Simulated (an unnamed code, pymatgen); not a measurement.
# Which functional gets the lattice constants of SiO₂ right?

SiO₂, trigonal, space group P3₂21 (No. 154); a = 4.916 Å and c = 5.408 Å, as measured (doi:10.1107/S0021889812003081). The cell and the atoms were relaxed at zero pressure with eight functionals in the unnamed code.

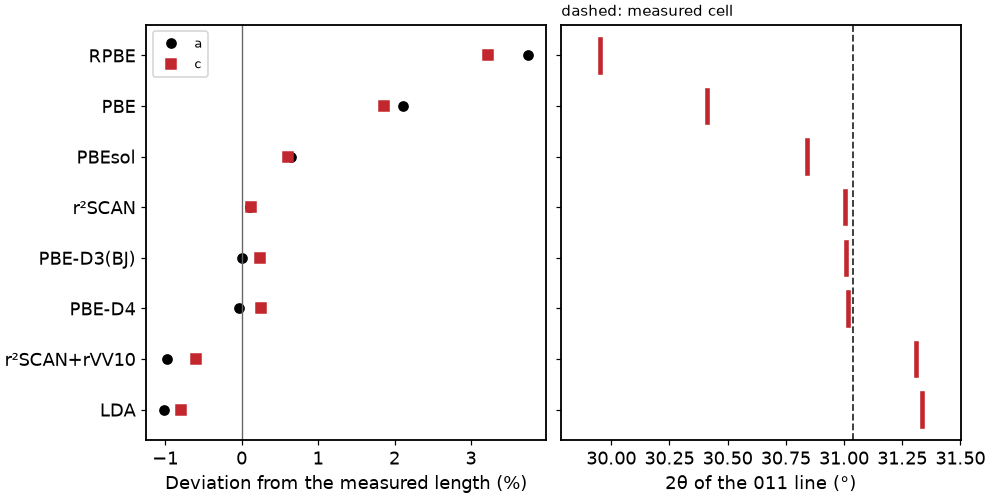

PBE-D4 and PBE-D3(BJ) come closest to the measured volume (+0.2 % and +0.3 %); LDA gives the smallest cell (−2.8 %) and RPBE the largest (+11.1 %). LDA, PBEsol and PBE follow in their usual order: LDA binds most strongly, PBE least. The dispersion correction in PBE-D4 makes the cell's volume 5.7 % smaller than with PBE alone. In a powder pattern that matters: with Co Kα radiation (1.7903 Å) the (011) line stands at 31.04° for the measured cell and between 29.95° and 31.34° for the computed ones. The computed cells leave out thermal expansion and zero-point motion, which usually make a real cell slightly larger; it was measured at 298 K.

| functional | a (Å) | c (Å) | volume (%) |
| --- | --- | --- | --- |
| measured | 4.916 | 5.408 |  |
| LDA | 4.867 | 5.366 | −2.8 |
| r²SCAN+rVV10 | 4.868 | 5.376 | −2.5 |
| PBE-D4 | 4.915 | 5.422 | +0.2 |
| PBE-D3(BJ) | 4.917 | 5.422 | +0.3 |
| r²SCAN | 4.922 | 5.415 | +0.3 |
| PBEsol | 4.948 | 5.441 | +1.9 |
| PBE | 5.020 | 5.509 | +6.2 |
| RPBE | 5.100 | 5.583 | +11.1 |

What the underlying runs cost (SiO2), all on 4 threads of Intel Xeon 6975P-C (Granite Rapids), shared host:

| program | run | level | atoms | k-mesh | cutoff | wall time |
| --- | --- | --- | --- | --- | --- | --- |
| pymatgen | X-ray powder pattern | – | – | – | – | 1.1 s |
| unnamed code | cell relaxation | PBE | 9 | 6×6×5 | 420 eV | 12 s |
| unnamed code | cell relaxation | LDA | 9 | 6×6×5 | 420 eV | 9.4 s |
| unnamed code | cell relaxation | PBEsol | 9 | 6×6×5 | 420 eV | 7.8 s |
| unnamed code | cell relaxation | PBE-D3(BJ) | 9 | 6×6×5 | 420 eV | 5.8 s |
| unnamed code | cell relaxation | PBE-D4 | 9 | 6×6×5 | 420 eV | 7.2 s |
| unnamed code | cell relaxation | RPBE | 9 | 6×6×5 | 420 eV | 12 s |
| unnamed code | cell relaxation | r2SCAN | 9 | 6×6×5 | 500 eV | 11 s |
| unnamed code | cell relaxation | r2SCAN+rVV10 | 9 | 6×6×5 | 500 eV | 19 s |
